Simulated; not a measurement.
# Geometry relaxation, with input and output: Ta$_{2}$O$_{5}$ (part 1 of 2)

System: Ta$_{2}$O$_{5}$ (I-42m, 7 atoms in the cell).
Method: DFT PBEsol, scalar-relativistic, plane waves, PAW, PAW set soft_1, no spin polarisation.

The structure derives from a Materials Project entry. Figures and captions count atoms from 1; the log counts them from 0 in places.

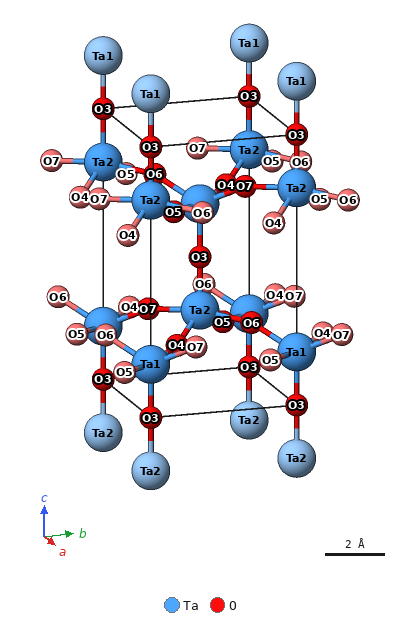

Figure 1. The input geometry (ball-and-stick view of the cell 2 times as large as that of the calculation, set on its symmetry axes, seen slightly off an axis; neighbours outside the cell are drawn fainter; atoms are numbered from 1 in the order of the input). An atom can appear more than once, as a periodic image.

### Results in brief

```csv
quantity,value
outcome,converged
space group (tolerance 0.01 Å),I-42m (121)
electrons treated,56
free energy,−22425.6843 eV
Fermi energy,4.681 eV
gap on the k-point mesh,2.25 eV
pressure,−6.49 GPa
final volume,131.53 Å³
largest force (length of the vector) at the end,0.003 eV/Å
final cell,"a = 6.055 Å, b = 6.055 Å, c = 6.055 Å, α = 128.71°, β = 128.71°, γ = 75.48°"
hardware,"2 threads of Arm Neoverse N1, 98 GiB of memory available, shared host"
wall time,3.1 min (CPU time 6.2 min)
peak memory,0.62 GiB
```

### Notes

The program warns: the PAW datasets were made with another functional; the SCF threshold is looser than advised for the printed stress. Spin–orbit coupling is left out, which matters for Ta. The cell is under a tension of 6.5 GPa at this level, so it is not at its equilibrium volume.

### The input
```yaml
crystal:
  lattice:
    - [-2.6205160423, 2.6205160423, 4.7884217886]
    - [2.6205160423, -2.6205160423, 4.7884217886]
    - [2.6205160423, 2.6205160423, -4.7884217886]
  atoms:
    - { symbol: Ta, position: [0.1967529825, 0.1967529825, 0.0] }
    - { symbol: Ta, position: [0.8032470175, 0.8032470175, 0.0] }
    - { symbol: O, position: [0.0, 0.0, 0.0] }
    - { symbol: O, position: [0.4837703469, -0.0499592674, 0.0] }
    - { symbol: O, position: [-0.0499592674, 0.4837703469, 0.0] }
    - { symbol: O, position: [0.0499592674, 0.0499592674, 0.5337296143] }
    - { symbol: O, position: [0.5162296531, 0.5162296531, 0.4662703857] }
basis:
  ecutwfc: 520.0
kpoints:
  mp_grid: { grid: [8, 8, 8] }
hamiltonian:
  xc: pbesol
  pseudopotentials: { kind: paw, paw: { folder: soft_1 } }
scf:
  occupations: { method: gaussian, width: 0.05 }
output:
  forces: true
  stress: true
  eigenvalues: true
  write_density: true
  write_potential: true
  elf: true
  volumetric_format: npy
relax:
  adjacent_minimum: "off"
  f_tol: 0.01
  max_steps: 50
```

Launched with:
```bash
dft run input.yaml --threads 2 --pin off --max-ram 4096MiB --backend cpu --events-out ev --progress --plain --runs-dir out
```

### Log
```
Warning: [file] the record states the generating functional pbe (its physics header spells it `PBE`), which answers neither for hamiltonian.xc's functional nor for the pbesol family's — results may be inconsistent (PPs are generated against a specific XC)
Warning: [file] the record states the generating functional pbe (its physics header spells it `PBE`), which answers neither for hamiltonian.xc's functional nor for the pbesol family's — results may be inconsistent (PPs are generated against a specific XC)
Warning: output.stress: scf.convergence.dr2_threshold = 1e-7 eV (the SCF's general default) is looser than the 7e-10 eV advised for a printed stress (1e-10 eV for each atom of the cell: 7). What an SCF threshold leaves in a stress goes as its square root, and in the free energy as the threshold itself, and one threshold admits the most on a small cell: of the crystals measured, under no hybrid functional and no lock of the moments, on runs that ended without the residual-converged pass, on stresses that held no estimate of that error, the worst erred by over 100 MPa in a component at 1e-7 eV an atom and by under 5 at 1e-10. Every solve of this run answers to scf.convergence.dr2_threshold, and the tensor of one is reported: a single SCF on the reported geometry and on this run's grids (its basis.xc_grid and basis.ecutrho_ratio typed), with scf.convergence.dr2_threshold at 7e-10 eV or tighter, prints it and tightens no other solve. Else set scf.convergence.dr2_threshold to 7e-10 eV or tighter. The threshold is an SCF's pass mark: one that does not reach it within its budget of iterations ends unconverged, or closes short of it on a stop that the run arms, and scf.convergence.dr2_threshold's page says what that costs each kind of run
Engine: dft, aarch64-unknown-linux-gnu
Pseudopotentials: kind: paw
Pseudopotential: Ta, paw, valence charge 13, recommended cutoff 420 eV (normal), [file]
Pseudopotential: O, paw, valence charge 6, recommended cutoff 420 eV (normal), [file]
Functional definition: PBEsol
  exchange = pbesol_x
  correlation = pbesol_c
Crystal: 7 atoms, lattice volume = 131.530 Å³
Basis set: ecut = 520 eV, 3545 PW (Γ), exchange–correlation on 96×96×96 points (8 copies of the dense FFT grid, shifted against one another)
Bands: 35, of which v1, the nominal top of the filled ones, is band 28 counted from 1 (27 counted from 0)
Symmetry: 8 space group operations
Space group: I-42m (ITA 121), of the structure as read, at distance tolerance 5.1e-5 Å
k-points: 59 of 512 (time reversal used)
Non-local potential: Ta, projectors of the file, l = 0: 3, l = 1: 2, l = 2: 2, l = 3: 1
Non-local potential: O, projectors of the file, l = 0: 2, l = 1: 2, l = 2: 1
PAW form: soft (Blöchl's): semilocal exchange-correlation on the pseudo side does not see the compensation charge
PAW frozen core: Ta, regenerated for the run's functional, and the local potential with it (the file was generated under x = pbe(κ = 0.804, μ = 0.2195149727645171), c = pbe(β = 0.06672455060314922))
PAW frozen core: O, regenerated for the run's functional, and the local potential with it (the file was generated under x = pbe(κ = 0.804, μ = 0.2195149727645171), c = pbe(β = 0.06672455060314922))
PAW one-centre angular grid: Ta, 590 points (default); XC on 64 Gauss nodes
PAW one-centre angular grid: O, 110 points (default); XC on 64 Gauss nodes
Initial density: superposition of atomic densities (chi_scale 0.1, normalization cell, long waves kept (reshape's long-wave potential 0.00 eV rms))
Initial wavefunctions: pseudopotential atomic-orbital guess
Functional: x = pbesol(κ = 0.804, μ = 0.12345679012345678), c = pbesol(β = 0.046)
SCF iter   1: F=—  HF=-22426.543171 eV  |F-HF|=—  |Δ(HF+E_count)|=         —  Δρ=5.50e-2  dr2=4.10e0  ethr=3.10e-3  ⟨swp⟩=5.3  Hψ=8013  notcnv=0
preconditioner: auto → Resta (q_TF=auto, 2.366 Å⁻¹)  ε∞=4.2  [insulator: Δε(μ)=2.463 eV  Ē_g=11.451 eV  σ=0.050 eV  W_gap=1.00  n_scr=30 (ndim 8)  ℏωp=20.5 eV  f_vac=0.215  D(μ)=0.00/eV (n_scr^D=0)  ε∞_Penn≈4.2]
SCF iter   2: F=—  HF=-22425.834244 eV  |F-HF|=—  |Δ(HF+E_count)|=   7.09e-1  Δρ=3.12e-2  dr2=9.90e-1  ethr=3.10e-3  ⟨swp⟩=2.1  Hψ=3899  notcnv=0  defer=122
SCF iter   3: F=—  HF=-22425.678729 eV  |F-HF|=—  |Δ(HF+E_count)|=   1.56e-1  Δρ=1.42e-2  dr2=3.84e-1  ethr=1.77e-3  ⟨swp⟩=2.1  Hψ=3115  notcnv=0  defer=122
SCF iter   4: F=—  HF=-22425.617838 eV  |F-HF|=—  |Δ(HF+E_count)|=   6.09e-2  Δρ=3.25e-3  dr2=2.18e-2  ethr=6.85e-4  ⟨swp⟩=2.7  Hψ=3549  notcnv=0  defer=120
SCF iter   5: F=—  HF=-22425.637112 eV  |F-HF|=—  |Δ(HF+E_count)|=   1.93e-2  Δρ=3.04e-3  dr2=1.17e-2  ethr=3.89e-5  ⟨swp⟩=2.1  Hψ=3714  notcnv=0  defer=120
SCF iter   6: F=—  HF=-22425.638083 eV  |F-HF|=—  |Δ(HF+E_count)|=   9.70e-4  Δρ=8.72e-4  dr2=1.35e-3  ethr=2.09e-5  ⟨swp⟩=2.0  Hψ=3369  notcnv=0  defer=120
SCF iter   7: F=—  HF=-22425.640866 eV  |F-HF|=—  |Δ(HF+E_count)|=   2.78e-3  Δρ=1.82e-4  dr2=6.03e-5  ethr=2.42e-6  ⟨swp⟩=2.0  Hψ=3303  notcnv=0  defer=120
SCF iter   8: F=—  HF=-22425.641140 eV  |F-HF|=—  |Δ(HF+E_count)|=   2.73e-4  Δρ=3.50e-5  dr2=2.73e-6  ethr=1.08e-7  ⟨swp⟩=2.0  Hψ=2980  notcnv=0  defer=120
SCF iter   9: F=-22425.641154 eV  HF=-22425.641153 eV  |F-HF|=3.65e-7  |Δ(HF+E_count)|=   1.36e-5  Δρ=8.97e-6  dr2=1.60e-7  ethr=4.46e-9  ⟨swp⟩=16.5  Hψ=17248  notcnv=0
SCF 1 converged in 9 iterations: F = -22425.641154 eV  dr2 = 1.60e-7
  greatest PAW one-centre occupation: 0.999 electrons in one spin orbital (limit 2), on the Ta atom at site 0 (counted from 0), in its partial waves of l = 0
relax step   1: F+E_penalty+E_count = -22425.64115372 eV  Δ(F+E_penalty+E_count) = +0.000e0 eV  max|allowed force component| = 1.315e0 eV/Å  Δτ_max = 0.0000 Å  (9 SCF iters, dr2 threshold 2.50e-6 eV, accepted)
Initial density: handed on by an earlier stage of this run
Initial wavefunctions: those handed on with the density
iter 1 solved again at ethr=1.71e-5 eV; its pass at ethr=3.10e-3 eV (dr2=9.59e-3 eV) is discarded
SCF iter   1: F=—  HF=-22425.678313 eV  |F-HF|=—  |Δ(HF+E_count)|=         —  Δρ=4.16e-3  dr2=1.01e-2  ethr=1.71e-5  ⟨swp⟩=2.5  Hψ=6547  notcnv=0  defer=123
preconditioner: auto → Resta (q_TF=auto, 2.366 Å⁻¹)  ε∞=4.4  [insulator: Δε(μ)=2.161 eV  Ē_g=11.112 eV  σ=0.050 eV  W_gap=1.00  n_scr=30 (ndim 8)  ℏωp=20.5 eV  f_vac=0.295  D(μ)=0.00/eV (n_scr^D=0)  ε∞_Penn≈4.4]
SCF iter   2: F=—  HF=-22425.676715 eV  |F-HF|=—  |Δ(HF+E_count)|=   1.60e-3  Δρ=1.76e-3  dr2=2.57e-3  ethr=1.71e-5  ⟨swp⟩=2.0  Hψ=3222  notcnv=0  defer=123
SCF iter   3: F=—  HF=-22425.676427 eV  |F-HF|=—  |Δ(HF+E_count)|=   2.88e-4  Δρ=9.80e-4  dr2=8.09e-4  ethr=4.58e-6  ⟨swp⟩=2.0  Hψ=2715  notcnv=0  defer=123
SCF iter   4: F=—  HF=-22425.676425 eV  |F-HF|=—  |Δ(HF+E_count)|=   2.17e-6  Δρ=1.62e-4  dr2=6.79e-5  ethr=1.79e-7  ⟨swp⟩=15.3  Hψ=18938  notcnv=0
SCF iter   5: F=—  HF=-22425.676470 eV  |F-HF|=—  |Δ(HF+E_count)|=   4.50e-5  Δρ=1.28e-4  dr2=1.91e-5  ethr=1.21e-7  ⟨swp⟩=13.6  Hψ=20001  notcnv=0
SCF iter   6: F=-22425.676475 eV  HF=-22425.676472 eV  |F-HF|=2.92e-6  |Δ(HF+E_count)|=   1.37e-6  Δρ=4.43e-5  dr2=2.74e-6  ethr=3.41e-8  ⟨swp⟩=12.2  Hψ=18925  notcnv=0
SCF 2 converged in 6 iterations: F = -22425.676475 eV  dr2 = 2.74e-6
  greatest PAW one-centre occupation: 0.999 electrons in one spin orbital (limit 2), on the Ta atom at site 1 (counted from 0), in its partial waves of l = 0
relax step   2: F+E_penalty+E_count = -22425.67647452 eV  Δ(F+E_penalty+E_count) = -3.532e-2 eV  max|allowed force component| = 1.229e-1 eV/Å  Δτ_max = 0.0266 Å  (6 SCF iters, dr2 threshold 1.00e-4 eV, accepted)
SCF iter   1: F=—  HF=-22425.679664 eV  |F-HF|=—  |Δ(HF+E_count)|=         —  Δρ=7.19e-4  dr2=5.26e-4  ethr=2.53e-5  ⟨swp⟩=2.0  Hψ=4114  notcnv=0  defer=125
preconditioner: auto → Resta (q_TF=auto, 2.366 Å⁻¹)  ε∞=4.4  [insulator: Δε(μ)=2.174 eV  Ē_g=11.105 eV  σ=0.050 eV  W_gap=1.00  n_scr=30 (ndim 8)  ℏωp=20.5 eV  f_vac=0.295  D(μ)=0.00/eV (n_scr^D=0)  ε∞_Penn≈4.4]
SCF iter   2: F=—  HF=-22425.679656 eV  |F-HF|=—  |Δ(HF+E_count)|=   7.91e-6  Δρ=3.86e-4  dr2=1.62e-4  ethr=9.40e-7  ⟨swp⟩=1.0  Hψ=2539  notcnv=0  defer=123
SCF iter   3: F=—  HF=-22425.679624 eV  |F-HF|=—  |Δ(HF+E_count)|=   3.23e-5  Δρ=2.05e-4  dr2=4.88e-5  ethr=2.89e-7  ⟨swp⟩=2.0  Hψ=2981  notcnv=0  defer=123
SCF iter   4: F=—  HF=-22425.679614 eV  |F-HF|=—  |Δ(HF+E_count)|=   9.63e-6  Δρ=3.96e-5  dr2=2.58e-6  ethr=8.71e-8  ⟨swp⟩=2.1  Hψ=2856  notcnv=0  defer=123
SCF iter   5: F=-22425.679615 eV  HF=-22425.679615 eV  |F-HF|=1.32e-7  |Δ(HF+E_count)|=   6.68e-7  Δρ=1.04e-5  dr2=3.13e-7  ethr=1.69e-9  ⟨swp⟩=14.1  Hψ=15945  notcnv=0
SCF 3 converged in 5 iterations: F = -22425.679615 eV  dr2 = 3.13e-7
relax step   3: F+E_penalty+E_count = -22425.67961490 eV  Δ(F+E_penalty+E_count) = -3.140e-3 eV  max|allowed force component| = 9.293e-2 eV/Å  Δτ_max = 0.0072 Å  (5 SCF iters, dr2 threshold 9.44e-7 eV, accepted)
SCF iter   1: F=—  HF=-22425.686106 eV  |F-HF|=—  |Δ(HF+E_count)|=         —  Δρ=2.42e-3  dr2=6.24e-3  ethr=1.23e-4  ⟨swp⟩=3.5  Hψ=4718  notcnv=0  defer=131
preconditioner: auto → Resta (q_TF=auto, 2.366 Å⁻¹)  ε∞=4.4  [insulator: Δε(μ)=2.254 eV  Ē_g=11.095 eV  σ=0.050 eV  W_gap=1.00  n_scr=30 (ndim 8)  ℏωp=20.5 eV  f_vac=0.293  D(μ)=0.00/eV (n_scr^D=0)  ε∞_Penn≈4.4]
SCF iter   2: F=—  HF=-22425.684699 eV  |F-HF|=—  |Δ(HF+E_count)|=   1.41e-3  Δρ=1.31e-3  dr2=1.94e-3  ethr=1.11e-5  ⟨swp⟩=1.0  Hψ=2537  notcnv=0  defer=131
SCF iter   3: F=—  HF=-22425.684323 eV  |F-HF|=—  |Δ(HF+E_count)|=   3.76e-4  Δρ=8.31e-4  dr2=8.29e-4  ethr=3.46e-6  ⟨swp⟩=2.0  Hψ=3009  notcnv=0  defer=131
SCF iter   4: F=—  HF=-22425.684160 eV  |F-HF|=—  |Δ(HF+E_count)|=   1.63e-4  Δρ=1.36e-4  dr2=3.38e-5  ethr=1.48e-6  ⟨swp⟩=2.0  Hψ=2846  notcnv=0  defer=131
SCF iter   5: F=—  HF=-22425.684266 eV  |F-HF|=—  |Δ(HF+E_count)|=   1.06e-4  Δρ=3.23e-5  dr2=3.54e-6  ethr=6.03e-8  ⟨swp⟩=2.9  Hψ=3285  notcnv=0  defer=131
SCF iter   6: F=—  HF=-22425.684269 eV  |F-HF|=—  |Δ(HF+E_count)|=   3.15e-6  Δρ=3.49e-5  dr2=1.59e-6  ethr=6.33e-9  ⟨swp⟩=2.0  Hψ=3101  notcnv=0  defer=131
SCF iter   7: F=-22425.684269 eV  HF=-22425.684269 eV  |F-HF|=1.47e-7  |Δ(HF+E_count)|=   2.69e-7  Δρ=1.65e-5  dr2=3.26e-7  ethr=9.64e-10  ⟨swp⟩=13.6  Hψ=16105  notcnv=0
SCF 4 converged in 7 iterations: F = -22425.684269 eV  dr2 = 3.26e-7
relax step   4: F+E_penalty+E_count = -22425.68426950 eV  Δ(F+E_penalty+E_count) = -4.655e-3 eV  max|allowed force component| = 3.538e-2 eV/Å  Δτ_max = 0.0265 Å  (7 SCF iters, dr2 threshold 5.40e-7 eV, accepted)
SCF iter   1: F=—  HF=-22425.684303 eV  |F-HF|=—  |Δ(HF+E_count)|=         —  Δρ=1.50e-4  dr2=1.44e-5  ethr=1.29e-7  ⟨swp⟩=2.0  Hψ=4543  notcnv=0
preconditioner: auto → Resta (q_TF=auto, 2.366 Å⁻¹)  ε∞=4.4  [insulator: Δε(μ)=2.251 eV  Ē_g=11.101 eV  σ=0.050 eV  W_gap=1.00  n_scr=30 (ndim 8)  ℏωp=20.5 eV  f_vac=0.292  D(μ)=0.00/eV (n_scr^D=0)  ε∞_Penn≈4.4]
SCF iter   2: F=—  HF=-22425.684298 eV  |F-HF|=—  |Δ(HF+E_count)|=   4.15e-6  Δρ=6.59e-5  dr2=3.86e-6  ethr=2.57e-8  ⟨swp⟩=2.1  Hψ=3524  notcnv=0
SCF iter   3: F=—  HF=-22425.684298 eV  |F-HF|=—  |Δ(HF+E_count)|=   3.61e-7  Δρ=3.58e-5  dr2=1.15e-6  ethr=6.90e-9  ⟨swp⟩=2.0  Hψ=2694  notcnv=0
SCF iter   4: F=-22425.684298 eV  HF=-22425.684298 eV  |F-HF|=4.25e-8  |Δ(HF+E_count)|=   6.10e-8  Δρ=5.33e-6  dr2=7.85e-8  ethr=3.24e-10  ⟨swp⟩=10.2  Hψ=15111  notcnv=0
SCF 5 converged in 4 iterations: F = -22425.684298 eV  dr2 = 7.85e-8
relax step   5: F+E_penalty+E_count = -22425.68429812 eV  Δ(F+E_penalty+E_count) = -2.863e-5 eV  max|allowed force component| = 3.048e-3 eV/Å  Δτ_max = 0.0009 Å  (4 SCF iters, dr2 threshold 1.82e-7 eV, accepted)
iter 1 solved again at ethr=1.40e-10 eV; its pass at ethr=3.10e-3 eV (dr2=7.84e-8 eV) is discarded
SCF iter   1: F=—  HF=-22425.684300 eV  |F-HF|=—  |Δ(HF+E_count)|=         —  Δρ=5.34e-6  dr2=7.84e-8  ethr=1.40e-10  ⟨swp⟩=1.0  Hψ=5546  notcnv=0
SCF iter   2: F=-22425.684298 eV  HF=-22425.684298 eV  |F-HF|=3.48e-8  |Δ(HF+E_count)|=   1.92e-6  Δρ=3.78e-6  dr2=3.64e-8  ethr=1.40e-10  ⟨swp⟩=8.0  Hψ=11849  notcnv=0
SCF 6 converged in 2 iterations: F = -22425.684298 eV  dr2 = 3.64e-8
relax step   6: F+E_penalty+E_count = -22425.68429814 eV  Δ(F+E_penalty+E_count) = -1.835e-8 eV  max|allowed force component| = 2.941e-3 eV/Å  Δτ_max = 0.0000 Å  (2 SCF iters, accepted)
```

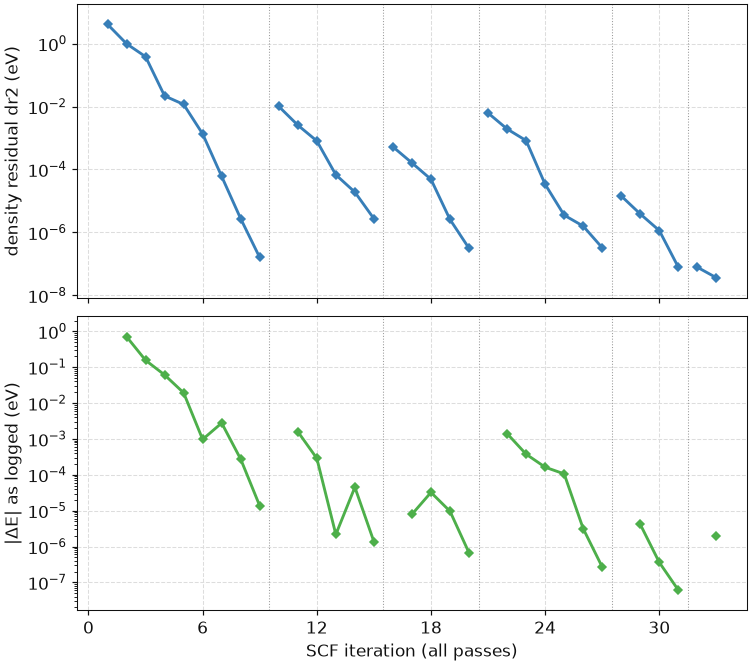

Figure 2. Convergence of the self-consistent field: density residual dr2 and size of the energy change against the SCF iteration. The dotted lines part the SCF passes of the relaxation: geometry steps, rejected trials and re-solves on a re-selected basis. The 6 passes take 2 to 9 iterations each, 33 in all.
